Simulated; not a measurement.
# Y3Mg (I4/mmm): convergence test of the k-point mesh in Python

A script is to give a convergence test of the k-point mesh; the system is Y3Mg (I4/mmm).

All numbers are computed with an electronic-structure code through its Python package. Level of theory: DFT PBEsol, plane waves, PAW.

**1. The structure**

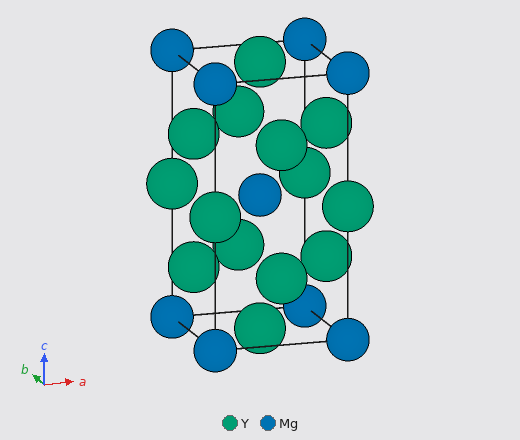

The structure that the script starts from, seen slightly off an axis (yttrium teal, magnesium blue). The cell is the conventional one. Atoms on cell faces are repeated.

The script reads POSCAR_y3mg:

```text
Y3Mg
1.0
  -2.47818800    2.47818800    4.89628700
   2.47818800   -2.47818800    4.89628700
   2.47818800    2.47818800   -4.89628700
Y Mg
3 1
Direct
   0.50000000    0.50000000    0.00000000
   0.25000000    0.75000000    0.50000000
   0.75000000    0.25000000    0.50000000
   0.00000000    0.00000000    0.00000000
```

**2. The code**

Input file run_kconv.py:

```python
'''Convergence of Y3Mg with the k-point mesh.'''

import warnings

import dft
from ase.io import read
from tabulate import tabulate

warnings.simplefilter('ignore', dft.DeckWarning)

atoms = read('POSCAR_y3mg', format='vasp')
xtal = dft.Crystal.from_ase(atoms)

setup = xtal.calculation()
setup = setup.functional('pbesol')
setup = setup.occupations('fermi_dirac', width=0.01)

rows = []
for value in [1.0, 0.6, 0.4, 0.3]:
    summary = setup.kpoints(spacing=value).run().report
    rows.append((value, summary['free_energy_ev'] / len(summary['lattice']['sites']), summary['n_iterations'], summary['n_kpoints']))

print(tabulate(rows, headers=['spacing (1/A)', 'F/atom (eV)', 'iterations', 'k-points'], floatfmt='.4f', tablefmt='github'))

# differences from the last row
for row in rows[:-1]:
    shift = 1000 * (row[1] - rows[-1][1])
    print(f'{row[0]}: {shift:+.2f} meV/atom' + ('  (within 1 meV)' if abs(shift) < 1 else ''))
```

**3. What the engine is handed**

The engine receives this input (first run):

```yaml
crystal:
  lattice:
    - [-2.478188, 2.478188, 4.896287]
    - [2.478188, -2.478188, 4.896287]
    - [2.478188, 2.478188, -4.896287]
  atoms:
    - { symbol: "Y", position: [0.5, 0.5, 0.0] }
    - { symbol: "Y", position: [0.25, 0.75, 0.5] }
    - { symbol: "Y", position: [0.7500000000000001, 0.24999999999999994, 0.5] }
    - { symbol: Mg, position: [0.0, 0.0, 0.0] }
kpoints:
  mp_grid:
    kspacing: 1.0
hamiltonian:
  xc: pbesol
scf:
  occupations:
    method: fermi_dirac
    width: 0.01
```

**4. The run**

Command:

```console
python run_kconv.py
```

The program printed:

```text
|   spacing (1/A) |   F/atom (eV) |   iterations |   k-points |
|-----------------|---------------|--------------|------------|
|          1.0000 |    -3324.2463 |            7 |          4 |
|          0.6000 |    -3324.2696 |            7 |          6 |
|          0.4000 |    -3324.2805 |            6 |         18 |
|          0.3000 |    -3324.2811 |            6 |         30 |
1.0: +34.75 meV/atom
0.6: +11.46 meV/atom
0.4: +0.63 meV/atom  (within 1 meV)
```

It took 4.5 s on 1 thread of Intel Xeon 6975P-C (Granite Rapids), shared host; peak memory 0.54 GiB.

**5. What changed from run to run**

The engine's inputs for the other runs:

Run 2, against run 1:

```diff
@@ -13 +13 @@
-    kspacing: 1.0
+    kspacing: 0.6
```

Run 3, against run 1:

```diff
@@ -13 +13 @@
-    kspacing: 1.0
+    kspacing: 0.4
```

Run 4, against run 1:

```diff
@@ -13 +13 @@
-    kspacing: 1.0
+    kspacing: 0.3
```

**6. What each run gave**

The 4 runs, in the order started:

| run | k spacing | energy from run 4 (meV/atom) | SCF cycles | CPU time (s) |
| --- | --- | --- | --- | --- |
| 1 | 1 | 34.75 | 7 | 0.49 |
| 2 | 0.6 | 11.46 | 7 | 0.52 |
| 3 | 0.4 | 0.63 | 6 | 1 |
| 4 | 0.3 | 0.00 | 6 | 1.5 |

Energies are free energies F = E - TS of the smeared occupations. 

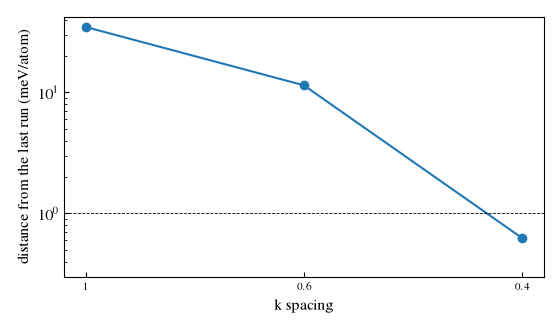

How far each run lies from the last one; the dashed line marks 1 meV/atom.

**7. What came out**

| quantity | value |
| --- | --- |
| runs compared | 4 |
| last run but one, from the last | +0.63 meV/atom |
| within 5 meV/atom of the last run from | 0.4 |

From a spacing of 0.4 (5×5×5) on it stays within 1 meV an atom of the value at a spacing of 0.3 (6×6×6); the first row (a spacing of 1.0 (2×2×2)) is off by 34.7 meV and the last but one by 0.63 meV. That rests on few rows after larger swings, so the series isn't shown to be converged. The structure comes from a database of computed cells and needn't be a stable or known phase. Shifts are counted from the finest mesh, which is itself no proven limit.
